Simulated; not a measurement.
# SrZrO₃: p-type power factor against doping

SrZrO₃ in the tetragonal space group P4/mbm, with a = 5.740 Å and c = 4.169 Å, at 600 K. Bands from the unnamed code (PBEsol, 8 × 8 × 10 k-points) were interpolated to a fine mesh. Transport follows from them with one relaxation time τ for all states and with bands that stay as they are when carriers are added.

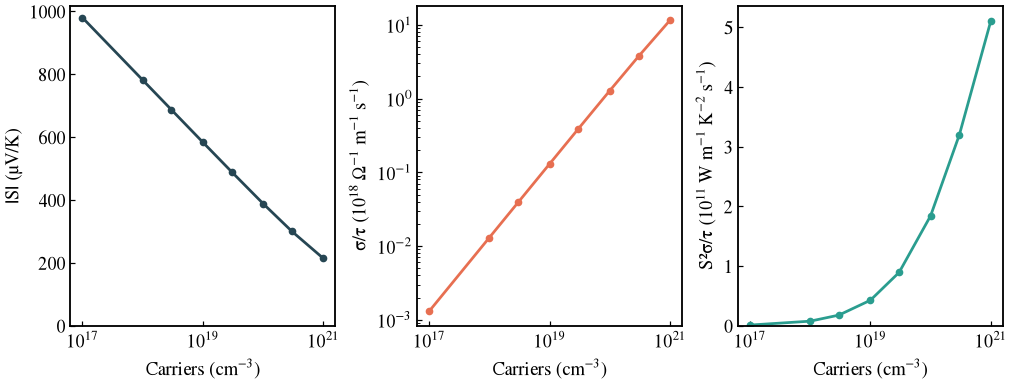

More holes conduct better but lower |S|; S²σ weighs the two. Here S²σ/τ still rises at 10²¹ cm⁻³, the heaviest doping shown, where |S| is 214 µV/K. To turn this into a power factor one needs τ, which these bands don't give: with τ = 10 fs it would be 51 µW cm⁻¹ K⁻². Dopants may not dissolve in such amounts. Holes in wide-gap oxides tend to be trapped, so they may not conduct in bands at all. Spin–orbit coupling is left out; it would split the bands at the edges, which can change the curves for holes most. The run says nothing on whether this crystal structure is the stable one.

Values given without a source come from calculations.

Wall times in the study that this comes from, which may hold more runs than are used here (unnamed code, PBEsol, SrZrO3, 10 atoms, cutoff 600 eV), all on 4 threads of Arm Neoverse V1, shared host:

| run | k-mesh | dense mesh | runs | wall time |
| --- | --- | --- | --- | --- |
| SCF | 4×4×4 | – | 1 | 7.5 s |
| cell relaxation | 4×4×6 | – | 2 | 18 to 28 s each |
| SCF, dense-mesh levels and bands, from a saved state | 4×4×6 | 8×8×10 | 1 | 28 s |
| SCF and states at listed k-points, from a saved state | 4×4×6 | – | 1 | 34 s |

Each time is that of one step. Some steps read the files of earlier runs, which need not all be listed here.
